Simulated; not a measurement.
## NH3: single-point calculation

- system: NH3
- method: RKS BLYP-D4/def2-TZVPP

The geometry comes from this level: PBE0-D4/def2-TZVP.

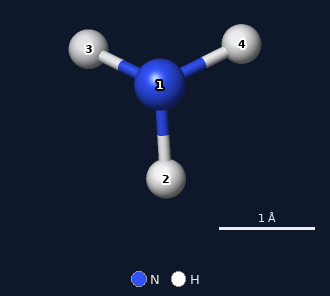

Fig. 1: The structure as given in the input (ball-and-stick view, seen at a tilt; atoms are numbered from 1 in the order of the input). Bond lengths as drawn: H–N 1.01 Å.

Input:
```yaml
crystal:
  periodic: [false, false, false]
  atoms:
    - {symbol: N, position_ang: [0.867895, -0.947863, 0.561179]}
    - {symbol: H, position_ang: [0.420214, -1.732718, 1.018251]}
    - {symbol: H, position_ang: [1.473541, -1.327518, -0.156021]}
    - {symbol: H, position_ang: [1.463758, -0.503736, 1.248942]}
basis:
  gaussian: {orbitals: def2-TZVPP}
hamiltonian: {xc: {name: BLYP}, dispersion: d4}
```

Hardware: 4 threads of Intel Xeon @ 2.50GHz, 180 GiB of memory available, shared host.

Launch command:
```bash
dft run in.yaml --threads 4 --pin off --events-out ev --progress --plain --max-ram 9574MiB
```

What the program printed:
```
Functional definition: BLYP
  name "BLYP"
  cite "Becke, Phys. Rev. A 38, 3098 (1988) doi:10.1103/PhysRevA.38.3098"
  cite "Lee, Yang & Parr, Phys. Rev. B 37, 785 (1988) doi:10.1103/PhysRevB.37.785"
  parameter beta = 0.0042
  parameter a = 0.04918
  parameter b = 0.132
  parameter c = 0.2533
  parameter d = 0.349
  exchange = b88_x(beta = beta)
  correlation = lyp_c(a = a, b = b, c = c, d = d)
332 factors; their error is unknown
mean field evaluation 1: about -1530.1331 eV, gradient 7.0e1 eV
mean field evaluation 2: about -1504.8988 eV, gradient 1.1e2 eV
mean field evaluation 4: about -1539.1090 eV, gradient 1.2e0 eV
mean field evaluation 8: about -1539.1079 eV, gradient 2.0e-2 eV
mean field -1539.10792605 eV, -56.5611730375 hartree, gradient 5.1e-5 eV, S^2 0.000000; 0 other end points of the search recorded, 0 dependent functions left out
reference -1539.10811163 eV, -56.5611798575 hartree; 5, 5 occupied and 68, 68 virtual orbitals, 332 factors
Total energy: -1539.13556083 eV, -56.5621885969 hartree
```

Summary:

| quantity | value |
| --- | --- |
| outcome | converged |
| total energy | −1539.1356 eV |
| mean-field energy | −1539.1081 eV |
| dispersion energy | −0.0274 eV |
| SCF solution under orbital rotations | stable |
| wall time | 0.51 s (CPU time 0.95 s) |
| peak memory | 0.52 GiB |
